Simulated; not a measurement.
# P_F (−1) in a 54-atom cell of LiF (Fm-3m)

Aim: the structure, spin and electronic states of P_F in LiF (Fm-3m) with charge −1. The model is a cell of 54 host atoms with 1 F taken out and 1 P put in.

Calculated with an electronic-structure code; plane-wave PAW DFT, PBEsol; relaxation and single points of a defect supercell at fixed charge in a uniform background.

### Step 1. Set-up

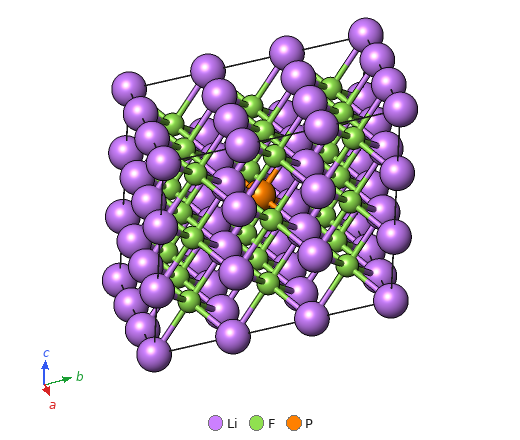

The cell as given, slightly off an axis (lithium purple, fluorine green, phosphorus orange). Bonds to atoms that aren't drawn are left out. Some periodic images of atoms are drawn too.

The cell holds 54 atoms: 27 Li, 26 F and 1 P. Cell: a = 8.499 Å, b = 8.499 Å, c = 8.499 Å, α = 60.0°, β = 60.0°, γ = 60.0°. It derives from LiF (space group Fm-3m). Nearest the centre at fractional (0.500, 0.500, 0.500): P28 at 0.00 Å, Li29 at 2.00 Å, Li35 at 2.00 Å, Li51 at 2.00 Å, Li47 at 2.00 Å, Li45 at 2.00 Å, Li33 at 2.00 Å, F12 at 2.83 Å. The cell carries charge −1.

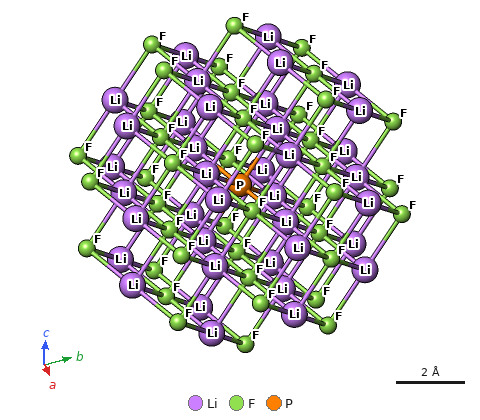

The atoms within 5 Å of the centre.

Known beforehand: the electronic dielectric constant, 2.09, and the static one, 9.46, from a response run on this crystal (DFPT, PBEsol) at that run's own cell.

The cell's shortest repeat is 8.5 Å.

The run is spin-polarised, with the moment locked to 1 μB.

### Step 2. Geometry, PBEsol

Random displacements of about 0.05 Å break the site symmetry at the start, so that the relaxation can reach a distorted minimum if there is one. Forces are taken at one point at (¼, ¼, ¼). The cell holds 1 electron more than the neutral one, with a uniform background that keeps it neutral on the whole. The electron count is odd, so at least one spin is unpaired; this run locks the moment at 1 μB.

File qm1_M1.relax/input.yaml:

```yaml
crystal:
  lattice:
    - [0.0, 6.00988155, 6.00988155]
    - [6.00988155, 0.0, 6.00988155]
    - [6.00988155, 6.00988155, 0.0]
  atoms:
    - { symbol: Li, position: [0.0, 0.0, 0.0] }
    - { symbol: F, position: [0.16666667, 0.16666667, 0.16666667] }
    - { symbol: Li, position: [0.0, 0.0, 0.33333333] }
    - { symbol: F, position: [0.16666667, 0.16666667, 0.5] }
    - { symbol: Li, position: [0.0, 0.0, 0.66666667] }
    - { symbol: F, position: [0.16666667, 0.16666667, 0.83333333] }
    - { symbol: Li, position: [0.0, 0.33333333, 0.0] }
    - { symbol: F, position: [0.16666667, 0.5, 0.16666667] }
    - { symbol: Li, position: [0.0, 0.33333333, 0.33333333] }
    - { symbol: F, position: [0.16666667, 0.5, 0.5] }
    - { symbol: Li, position: [0.0, 0.33333333, 0.66666667] }
    - { symbol: F, position: [0.16666667, 0.5, 0.83333333] }
    - { symbol: Li, position: [0.0, 0.66666667, 0.0] }
    - { symbol: F, position: [0.16666667, 0.83333333, 0.16666667] }
    - { symbol: Li, position: [0.0, 0.66666667, 0.33333333] }
    - { symbol: F, position: [0.16666667, 0.83333333, 0.5] }
    - { symbol: Li, position: [0.0, 0.66666667, 0.66666667] }
    - { symbol: F, position: [0.16666667, 0.83333333, 0.83333333] }
    - { symbol: Li, position: [0.33333333, 0.0, 0.0] }
    - { symbol: F, position: [0.5, 0.16666667, 0.16666667] }
    - { symbol: Li, position: [0.33333333, 0.0, 0.33333333] }
    - { symbol: F, position: [0.5, 0.16666667, 0.5] }
    - { symbol: Li, position: [0.33333333, 0.0, 0.66666667] }
    - { symbol: F, position: [0.5, 0.16666667, 0.83333333] }
    - { symbol: Li, position: [0.33333333, 0.33333333, 0.0] }
    - { symbol: F, position: [0.5, 0.5, 0.16666667] }
    - { symbol: Li, position: [0.33333333, 0.33333333, 0.33333333] }
    - { symbol: P, position: [0.5, 0.5, 0.5] }
    - { symbol: Li, position: [0.33333333, 0.33333333, 0.66666667] }
    - { symbol: F, position: [0.5, 0.5, 0.83333333] }
    - { symbol: Li, position: [0.33333333, 0.66666667, 0.0] }
    - { symbol: F, position: [0.5, 0.83333333, 0.16666667] }
    - { symbol: Li, position: [0.33333333, 0.66666667, 0.33333333] }
    - { symbol: F, position: [0.5, 0.83333333, 0.5] }
    - { symbol: Li, position: [0.33333333, 0.66666667, 0.66666667] }
    - { symbol: F, position: [0.5, 0.83333333, 0.83333333] }
    - { symbol: Li, position: [0.66666667, 0.0, 0.0] }
    - { symbol: F, position: [0.83333333, 0.16666667, 0.16666667] }
    - { symbol: Li, position: [0.66666667, 0.0, 0.33333333] }
    - { symbol: F, position: [0.83333333, 0.16666667, 0.5] }
    - { symbol: Li, position: [0.66666667, 0.0, 0.66666667] }
    - { symbol: F, position: [0.83333333, 0.16666667, 0.83333333] }
    - { symbol: Li, position: [0.66666667, 0.33333333, 0.0] }
    - { symbol: F, position: [0.83333333, 0.5, 0.16666667] }
    - { symbol: Li, position: [0.66666667, 0.33333333, 0.33333333] }
    - { symbol: F, position: [0.83333333, 0.5, 0.5] }
    - { symbol: Li, position: [0.66666667, 0.33333333, 0.66666667] }
    - { symbol: F, position: [0.83333333, 0.5, 0.83333333] }
    - { symbol: Li, position: [0.66666667, 0.66666667, 0.0] }
    - { symbol: F, position: [0.83333333, 0.83333333, 0.16666667] }
    - { symbol: Li, position: [0.66666667, 0.66666667, 0.33333333] }
    - { symbol: F, position: [0.83333333, 0.83333333, 0.5] }
    - { symbol: Li, position: [0.66666667, 0.66666667, 0.66666667] }
    - { symbol: F, position: [0.83333333, 0.83333333, 0.83333333] }
  host:
    repeats: [3, 3, 3]
    atoms:
      - { symbol: Li, position: [0.0, 0.0, 0.0] }
      - { symbol: F, position: [0.5, 0.5, 0.5] }
total_charge: -1
basis:
  ecutwfc: 420
  xc_grid: 2
hamiltonian:
  xc: pbesol
  pseudopotentials: { kind: paw, paw: { folder: soft_1 }, xc_functional: pbe }
kpoints:
  mp_grid: { grid: [1, 1, 1], shift: [0.25, 0.25, 0.25] }
magnetization:
  spin_polarized: true
  initial_magnetization: 1
  spin_locking: { lock_magnetization: hard }
scf:
  occupations: { method: fixed }
  max_iter: 100
output:
  forces: true
  charged_corrections:
    epsilon: 2.09
    static_epsilon: 9.46
    defect_position: [0.5, 0.5, 0.5]
relax:
  f_tol: 0.02
  max_steps: 80
  random_displacement: { amplitude: 0.05, seed: 639 }
checkpoint:
  write: "../qm1_M1.relax.run"
  compress: false
  write_wavefunctions: true
  write_every: 100000
```

Launch:

```console
> dft run input.yaml --threads 4 --pin off --max-ram 7536MiB --backend cpu --events-out ev --progress --plain --runs-dir out
```

Numbers of over 12 decimals in the logs are rounded to 6 here.

Log:

```text
[... repeated set-up lines and file paths are left out, and long positions are rounded to six places ...]
Engine: dft, aarch64-unknown-linux-gnu
Pseudopotentials: kind: paw
Pseudopotential: Li, paw, valence charge 3, recommended cutoff 420 eV (normal), soft_1/Li.paw
Pseudopotential: F, paw, valence charge 7, recommended cutoff 420 eV (normal), soft_1/F.paw
Pseudopotential: P, paw, valence charge 5, recommended cutoff 420 eV (normal), soft_1/P.paw
Functional definition: PBEsol
  exchange = pbesol_x
  correlation = pbesol_c
Crystal: 54 atoms, lattice volume = 434.138 Å³
Basis set: ecut = 420 eV, 8441 PW (Γ), exchange–correlation on 120×120×120 points (8 copies of the dense FFT grid, shifted against one another)
Bands: 189, of which v1, the nominal top of the filled ones, is band 135 counted from 1 (134 counted from 0)
Symmetry: 1 space group operations
k-points: 1
Non-local potential: Li, projectors of the file, l = 0: 3, l = 1: 2, l = 2: 1
Non-local potential: F, projectors of the file, l = 0: 2, l = 1: 2, l = 2: 1
Non-local potential: P, projectors of the file, l = 0: 2, l = 1: 2, l = 2: 1
PAW form: soft (Blöchl's): semilocal exchange-correlation on the pseudo side does not see the compensation charge
PAW frozen core: F, regenerated for the run's functional, and the local potential with it (the file was generated under x = pbe(κ = 0.804, μ = 0.219515), c = pbe(β = 0.066725))
PAW frozen core: P, regenerated for the run's functional, and the local potential with it (the file was generated under x = pbe(κ = 0.804, μ = 0.219515), c = pbe(β = 0.066725))
PAW one-centre angular grid: Li, 110 points (default); XC on 64 Gauss nodes
PAW one-centre angular grid: F, 110 points (default); XC on 64 Gauss nodes
PAW one-centre angular grid: P, 110 points (default); XC on 64 Gauss nodes
Initial density: superposition of atomic densities (chi_scale 0.1, normalization cell, long waves kept (reshape's long-wave potential 0.49 eV rms))
Starting moments: Σ|m| = 1 μB on 54 of 54 sites
Initial wavefunctions: pseudopotential atomic-orbital guess
Functional: x = pbesol(κ = 0.804, μ = 0.123457), c = pbesol(β = 0.046)
SCF iter   1: F=—  HF=-27110.693381 eV  |F-HF|=—  |Δ(HF+E_count)|=         —  Δρ=5.17e-2 (↑4.32e-2 ↓5.17e-2)  dr2=6.06e1  dr2_m=3.85e-1  M=1.000 μB ∫|m|=1.029 μB  β_m=0.30  ethr=3.10e-3  ⟨swp⟩=6.0  Hψ=1306  notcnv=0  defer=102
preconditioner: auto → Resta (q_TF=auto, 2.519 Å⁻¹)  ε∞=2.9  [insulator: Δε(μ)=0.081 eV  Ē_g=18.753 eV  n_scr=112 (ndim 8)  ℏωp=26.1 eV  f_vac=0.000  ε∞_Penn≈2.9]
spin=Collinear: Resta preconditioning applied to the charge; magnetization (m = ρ↑ − ρ↓) channel mixes plain (no charge-response kernel on spin).
SCF iter   2: F=—  HF=-27101.117112 eV  |F-HF|=—  |Δ(HF+E_count)|=    9.58e0  Δρ=2.62e-2 (↑2.44e-2 ↓2.62e-2)  dr2=1.44e1  dr2_m=2.20e-1  M=1.000 μB ∫|m|=1.067 μB  β_m=0.40  ethr=3.10e-3  ⟨swp⟩=3.0  Hψ=578  notcnv=0  defer=101
SCF iter   3: F=—  HF=-27099.394091 eV  |F-HF|=—  |Δ(HF+E_count)|=    1.72e0  Δρ=1.39e-2 (↑1.35e-2 ↓1.39e-2)  dr2=3.51e0  dr2_m=5.80e-2  M=1.000 μB ∫|m|=1.066 μB  β_m=0.48  ethr=3.10e-3  ⟨swp⟩=3.0  Hψ=493  notcnv=0  defer=101
SCF iter   4: F=—  HF=-27098.877610 eV  |F-HF|=—  |Δ(HF+E_count)|=   5.16e-1  Δρ=4.84e-3 (↑4.56e-3 ↓4.84e-3)  dr2=4.48e-1  dr2_m=8.70e-3  M=1.000 μB ∫|m|=1.084 μB  β_m=0.52  ethr=1.30e-3  ⟨swp⟩=2.5  Hψ=595  notcnv=0  defer=102
SCF iter   5: F=—  HF=-27098.806474 eV  |F-HF|=—  |Δ(HF+E_count)|=   7.11e-2  Δρ=2.11e-3 (↑1.80e-3 ↓2.11e-3)  dr2=4.66e-2  dr2_m=3.39e-3  M=1.000 μB ∫|m|=1.100 μB  β_m=0.72  ethr=1.66e-4  ⟨swp⟩=2.5  Hψ=483  notcnv=0  defer=105
SCF iter   6: F=—  HF=-27098.810044 eV  |F-HF|=—  |Δ(HF+E_count)|=   3.57e-3  Δρ=1.04e-3 (↑7.82e-4 ↓1.04e-3)  dr2=8.97e-3  dr2_m=5.02e-4  M=1.000 μB ∫|m|=1.094 μB  β_m=0.66  ethr=1.73e-5  ⟨swp⟩=3.0  Hψ=563  notcnv=0  defer=105
SCF iter   7: F=—  HF=-27098.809400 eV  |F-HF|=—  |Δ(HF+E_count)|=   6.45e-4  Δρ=3.15e-4 (↑1.82e-4 ↓3.15e-4)  dr2=8.91e-4  dr2_m=8.90e-5  M=1.000 μB ∫|m|=1.092 μB  β_m=0.78  ethr=3.34e-6  ⟨swp⟩=2.0  Hψ=479  notcnv=0  defer=105
SCF iter   8: F=—  HF=-27098.809434 eV  |F-HF|=—  |Δ(HF+E_count)|=   3.48e-5  Δρ=2.62e-4 (↑9.00e-5 ↓2.62e-4)  dr2=4.05e-4  dr2_m=7.01e-5  M=1.000 μB ∫|m|=1.091 μB  β_m=0.89  ethr=3.31e-7  ⟨swp⟩=2.0  Hψ=472  notcnv=0  defer=105
SCF iter   9: F=—  HF=-27098.809517 eV  |F-HF|=—  |Δ(HF+E_count)|=   8.28e-5  Δρ=1.64e-4 (↑7.97e-5 ↓1.64e-4)  dr2=1.53e-4  dr2_m=2.31e-5  M=1.000 μB ∫|m|=1.090 μB  β_m=0.94  ethr=1.51e-7  ⟨swp⟩=2.5  Hψ=592  notcnv=0  defer=105
SCF iter  10: F=—  HF=-27098.809551 eV  |F-HF|=—  |Δ(HF+E_count)|=   3.34e-5  Δρ=1.53e-4 (↑6.92e-5 ↓1.53e-4)  dr2=1.36e-4  dr2_m=1.87e-5  M=1.000 μB ∫|m|=1.090 μB  β_m=0.95  ethr=5.68e-8  ⟨swp⟩=2.5  Hψ=583  notcnv=0  defer=105
SCF iter  11: F=—  HF=-27098.809573 eV  |F-HF|=—  |Δ(HF+E_count)|=   2.21e-5  Δρ=5.80e-5 (↑4.54e-5 ↓5.80e-5)  dr2=2.83e-5  dr2_m=1.10e-6  M=1.000 μB ∫|m|=1.091 μB  β_m=0.89  ethr=5.05e-8  ⟨swp⟩=2.5  Hψ=596  notcnv=0  defer=105
SCF iter  12: F=—  HF=-27098.809569 eV  |F-HF|=—  |Δ(HF+E_count)|=   4.17e-6  Δρ=2.60e-5 (↑2.08e-5 ↓2.60e-5)  dr2=4.55e-6  dr2_m=4.25e-7  M=1.000 μB ∫|m|=1.091 μB  β_m=0.87  ethr=3.72e-9  ⟨swp⟩=3.5  Hψ=900  notcnv=0
SCF iter  13: F=—  HF=-27098.809569 eV  |F-HF|=—  |Δ(HF+E_count)|=   3.29e-7  Δρ=1.33e-5 (↑4.79e-6 ↓1.33e-5)  dr2=8.64e-7  dr2_m=1.89e-7  M=1.000 μB ∫|m|=1.091 μB  β_m=0.94  ethr=1.69e-9  ⟨swp⟩=3.5  Hψ=900  notcnv=0
SCF iter  14: F=—  HF=-27098.809570 eV  |F-HF|=—  |Δ(HF+E_count)|=   5.56e-7  Δρ=1.11e-5 (↑7.40e-6 ↓1.11e-5)  dr2=7.76e-7  dr2_m=9.08e-8  M=1.000 μB ∫|m|=1.091 μB  β_m=0.90  ethr=3.21e-10  ⟨swp⟩=3.5  Hψ=819  notcnv=0
SCF iter  15: F=-27098.809570 eV  HF=-27098.809570 eV  |F-HF|=9.94e-8  |Δ(HF+E_count)|=   5.40e-8  Δρ=7.52e-6 (↑3.35e-6 ↓7.52e-6)  dr2=2.97e-7  dr2_m=5.30e-8  M=1.000 μB ∫|m|=1.091 μB  ethr=2.89e-10  ⟨swp⟩=3.0  Hψ=817  notcnv=0
SCF 1 converged in 15 iterations: F = -27098.809570 eV  dr2 = 2.97e-7
  greatest PAW one-centre occupation: 1.000 electrons in one spin orbital (limit 2), on the Li atom at site 32 (counted from 0), in its partial waves of l = 0
relax step   1: F+E_penalty+E_count = -27098.80956951 eV  Δ(F+E_penalty+E_count) = +0.000e0 eV  max|allowed force component| = 2.969e0 eV/Å  Δτ_max = 0.0000 Å  (15 SCF iters, dr2 threshold 1.00e-5 eV, accepted)
[... the SCF cycles and remarks between the steps are left out from here to the last step ...]
relax step   2: F+E_penalty+E_count = -27100.79020992 eV  Δ(F+E_penalty+E_count) = -1.981e0 eV  max|allowed force component| = 1.848e0 eV/Å  Δτ_max = 0.1080 Å  (8 SCF iters, dr2 threshold 1.00e-4 eV, accepted)
relax step   3: F+E_penalty+E_count = -27101.92679609 eV  Δ(F+E_penalty+E_count) = -1.137e0 eV  max|allowed force component| = 1.726e-1 eV/Å  Δτ_max = 0.2000 Å  (7 SCF iters, dr2 threshold 1.00e-4 eV, accepted)
relax step   4: F+E_penalty+E_count = -27101.90457363 eV  Δ(F+E_penalty+E_count) = +2.222e-2 eV  max|allowed force component| = 1.789e-1 eV/Å  Δτ_max = 0.1347 Å  (11 SCF iters, dr2 threshold 1.86e-6 eV, rejected (line search))
relax step   5: F+E_penalty+E_count = -27101.95932989 eV  Δ(F+E_penalty+E_count) = -3.253e-2 eV  max|allowed force component| = 3.751e-2 eV/Å  Δτ_max = 0.0634 Å  (10 SCF iters, accepted)
relax step   6: F+E_penalty+E_count = -27101.96090128 eV  Δ(F+E_penalty+E_count) = -1.571e-3 eV  max|allowed force component| = 2.683e-2 eV/Å  Δτ_max = 0.0059 Å  (8 SCF iters, accepted)
SCF iter   1: F=—  HF=-27101.961098 eV  |F-HF|=—  |Δ(HF+E_count)|=         —  Δρ=7.44e-4 (↑4.43e-4 ↓7.44e-4)  dr2=4.06e-3  dr2_m=2.92e-4  M=1.000 μB ∫|m|=1.088 μB  β_m=0.30  ethr=1.26e-5  ⟨swp⟩=5.0  Hψ=676  notcnv=0  defer=105
SCF iter   2: F=—  HF=-27101.961260 eV  |F-HF|=—  |Δ(HF+E_count)|=   1.63e-4  Δρ=5.21e-4 (↑3.16e-4 ↓5.21e-4)  dr2=2.02e-3  dr2_m=1.51e-4  M=1.000 μB ∫|m|=1.088 μB  β_m=0.65  ethr=1.51e-6  ⟨swp⟩=1.5  Hψ=476  notcnv=0  defer=104
SCF iter   3: F=—  HF=-27101.961539 eV  |F-HF|=—  |Δ(HF+E_count)|=   2.79e-4  Δρ=9.68e-5 (↑6.68e-5 ↓9.68e-5)  dr2=7.64e-5  dr2_m=6.68e-6  M=1.000 μB ∫|m|=1.088 μB  β_m=0.59  ethr=7.53e-7  ⟨swp⟩=2.5  Hψ=517  notcnv=0  defer=103
SCF iter   4: F=—  HF=-27101.962090 eV  |F-HF|=—  |Δ(HF+E_count)|=   5.51e-4  Δρ=3.18e-5 (↑2.42e-5 ↓3.18e-5)  dr2=6.50e-6  dr2_m=1.70e-6  M=1.000 μB ∫|m|=1.088 μB  β_m=0.79  ethr=2.84e-8  ⟨swp⟩=2.0  Hψ=471  notcnv=0  defer=92
SCF iter   5: F=—  HF=-27101.962096 eV  |F-HF|=—  |Δ(HF+E_count)|=   6.16e-6  Δρ=2.23e-5 (↑7.61e-6 ↓2.23e-5)  dr2=2.51e-6  dr2_m=5.77e-7  M=1.000 μB ∫|m|=1.088 μB  β_m=0.90  ethr=2.41e-9  ⟨swp⟩=2.5  Hψ=595  notcnv=0  defer=92
SCF iter   6: F=—  HF=-27101.962097 eV  |F-HF|=—  |Δ(HF+E_count)|=   1.27e-6  Δρ=4.26e-6 (↑3.64e-6 ↓4.26e-6)  dr2=1.67e-7  dr2_m=6.91e-9  M=1.000 μB ∫|m|=1.088 μB  β_m=0.94  ethr=9.34e-10  ⟨swp⟩=2.5  Hψ=595  notcnv=0  defer=92
SCF iter   7: F=—  HF=-27101.962097 eV  |F-HF|=—  |Δ(HF+E_count)|=   4.62e-8  Δρ=4.26e-6 (↑3.82e-6 ↓4.26e-6)  dr2=1.54e-7  dr2_m=4.08e-9  M=1.000 μB ∫|m|=1.088 μB  β_m=0.73  ethr=3.72e-11  ⟨swp⟩=3.5  Hψ=875  notcnv=0
iter 8 did not close the SCF: its close was put off for a magnetic moment that had not settled (scf_convergence_deferred on its scf_iter line)
SCF iter   8: F=-27101.962097 eV  HF=-27101.962097 eV  |F-HF|=1.64e-9  |Δ(HF+E_count)|=   3.72e-8  Δρ=9.41e-7 (↑4.53e-7 ↓9.41e-7)  dr2=4.20e-9  dr2_m=1.25e-9  M=1.000 μB ∫|m|=1.088 μB  β_m=0.85  ethr=3.72e-11  ⟨swp⟩=1.0  Hψ=875  notcnv=0
SCF iter   9: F=-27101.962097 eV  HF=-27101.962097 eV  |F-HF|=1.46e-11  |Δ(HF+E_count)|=   4.37e-9  Δρ=2.58e-7 (↑1.23e-7 ↓2.58e-7)  dr2=3.97e-10  dr2_m=6.93e-11  M=1.000 μB ∫|m|=1.088 μB  ethr=1.56e-12  ⟨swp⟩=1.0  Hψ=982  notcnv=0
SCF 7 converged in 9 iterations: F = -27101.962097 eV  dr2 = 3.97e-10
relax step   7: F+E_penalty+E_count = -27101.96209729 eV  Δ(F+E_penalty+E_count) = -1.196e-3 eV  max|allowed force component| = 1.196e-2 eV/Å  Δτ_max = 0.0120 Å  (9 SCF iters, accepted)
NSCF: frozen V_eff on 1 k-points
the band table was solved once a step of the walk had ended and its energy, with any forces and stress, was formed, with the checks that follow a solve (1795 applications of the Hamiltonian). They found nothing against the state; [...]
SCF converged after 9 iterations
Stability checked in part: among states of this total moment the steps that led to this state did not find it unstable. No probe was made; neither looks for a lower state of another moment (fixed_total_moment; see scf.lower_state_search)
Magnetization: 1.0000 μB (135.0000 up, 134.0000 down)
Absolute magnetization: 1.0890 μB (∫|ρ↑−ρ↓|, with the PAW one-centre terms)
Spin contamination: 0.0036 ħ² per cell (⟨S²⟩ above its minimum at these occupations)
Per-site moments (μB) at R_I (Å): [(4.502047365562212e-7, 0.809905), (-7.521531179353789e-5, 0.820998), (9.557526213410124e-5, 0.787978), [... 51 left out ...]
Free energy (F): -27101.962097 eV
Harris-Foulkes:  -27101.962097 eV  (|F-HF|=1.46e-11)
Internal energy: -27101.962097 eV  (E = F + TS)
E sigma→0 (E₀):  -27101.962097 eV
Fermi energy:    6.661466 (↑ 6.405886, ↓ 6.661466) eV
--- Per-component energies (eV) ---
  E_band       = -3037.527469
  E_kinetic    = 5725.852871
  E_local      = -17273.084183  (includes V_loc(G=0)·N_el)
  E_nonlocal   = 1793.707527
  E_hartree    = 6021.881053
  E_xc         = -2327.137047
  E_vxc        = -2974.658714  (∫ρ·V_xc dr)
  E_paw        = -6313.880811  (= ΣΔE_a)
  E_vpaw       = -2353.132959  (= ΣTr[D̂ρ^β])
  E_aug_tail   = 0.025381  (compensation charges beyond the density's cutoff)
  E_ewald      = -14730.476493
  E_core_change = 1.149605  (= ΣΔE_core)
  E_smearing   = -0.000000  (= −TS)
  E_closure    = 0.000000  (closes the sum)
  E_deformation_potential = -16.135177  (in the stress; not in F)
  Σ components = -27101.962097   (vs F -27101.962097, Δ=0.00e0)
--- Forces (eV/Å), atoms counted from 1 ---
  atom   1  Li     0.00002634    -0.00040313    -0.00029934
  atom   2  F     -0.00184824     0.00481300    -0.00273643
  [... 7 atoms left out ...]
  atom  10  F     -0.00482793     0.00095062    -0.00274473
  [... 13 atoms left out ...]
  atom  24  F     -0.00022552    -0.00227724     0.00543005
  [... 3 atoms left out ...]
  atom  28  P     -0.00091591     0.00101146     0.00335358
  atom  29  Li    -0.00303805    -0.00155821    -0.00638945
  [... 2 atoms left out ...]
  atom  32  F      0.00079938    -0.00065330    -0.00321047
  atom  33  Li     0.00337512    -0.00058401     0.00433808
  [... 1 atom left out ...]
  atom  35  Li     0.00184766    -0.00558733     0.00622216
  [... 9 atoms left out ...]
  atom  45  Li    -0.00310452     0.00191006    -0.00963347
  [... 1 atom left out ...]
  atom  47  Li    -0.00450196     0.00160819    -0.01196126
  [... 3 atoms left out ...]
  atom  51  Li     0.01061489     0.00249279     0.00440869
  [... 3 atoms left out ...]
  max |Σ_I F_I| component: 1.20e-5 eV/Å
--- Charged-cell corrections in eV (Makov–Payne, q = -1.000 e, ε = 9.460) ---
  F (periodic)     = -27101.962097  (uncorrected; the corrections below are reported, never added to it)
  E_corr1          = +0.290309  (monopole, q²α_M/2εL)
  F Makov-Payne    = -27101.671788  (F + E_corr1; no measured alignment; for a localised charge, not one spread in a band: unchecked)
  no potential alignment in this run, which stands beside a crystal: run the host's input off dft write-host-input, and read the two finished runs by dft place-levels (neither reads a slab, a wire or a sheet, whose cell leaves a vacuum)
--- Band table (eV) ---
  k-point 0 ↑: bands = ["-39.1542", "-39.0629", "-39.0525", "-39.0432", [... 181 left out ...] "18.7483", "18.7647", "18.8543", "18.9227"]
  k-point 0 ↓: bands = ["-39.1542", "-39.0630", "-39.0527", "-39.0434", [... 181 left out ...] "18.7545", "18.7790", "18.9132", "18.9730"]
--- Relaxed structure (7 steps of the walk, 6 accepted, 0 SCFs on fresh bases) ---
  F+E_penalty+E_count = -27101.96209729 eV   max|allowed force component| = 1.196e-2 eV/Å
  atoms:
    - { symbol: Li, position: [-0.000837, 0.000358, 0.000341] }
    - { symbol: F, position: [0.164213, 0.166752, 0.166704] }
    [... 7 atoms left out ...]
    - { symbol: F, position: [0.151904, 0.501249, 0.499380] }
    [... 13 atoms left out ...]
    - { symbol: F, position: [0.498676, 0.148532, 0.852063] }
    [... 3 atoms left out ...]
    - { symbol: P, position: [0.498372, 0.500383, 0.500809] }
    - { symbol: Li, position: [0.330797, 0.303108, 0.683811] }
    [... 2 atoms left out ...]
    - { symbol: F, position: [0.499939, 0.851734, 0.148491] }
    - { symbol: Li, position: [0.329273, 0.680211, 0.304535] }
    [... 1 atom left out ...]
    - { symbol: Li, position: [0.331185, 0.682155, 0.684569] }
    [... 9 atoms left out ...]
    - { symbol: Li, position: [0.668937, 0.319171, 0.315967] }
    [... 1 atom left out ...]
    - { symbol: Li, position: [0.671000, 0.322467, 0.693990] }
    [... 3 atoms left out ...]
    - { symbol: Li, position: [0.668860, 0.695591, 0.316389] }
    [... 3 atoms left out ...]
```

Elapsed: 67 s, on 4 threads of Arm Neoverse V1, shared host; peak memory 1.2 GiB; 4.3 min of CPU time.

(Continued in part 2 of 2.)

[Logs are printed without paths, hosts, clocks, repeated set-up lines and the standing remarks that a program may print on its own settings, such as how far it seeks lower states.]

[Hosts, paths, dates, database ids (printed as entryN), source tags and the programs' standing remarks are cut or masked in the printed files.]

[A defect's name tells the site on which it was built; relaxed atoms can leave that site.]

[For some hosts the program warned that the k-mesh of the response run may be too coarse for force constants and the static dielectric constant; such warnings are not shown here.]
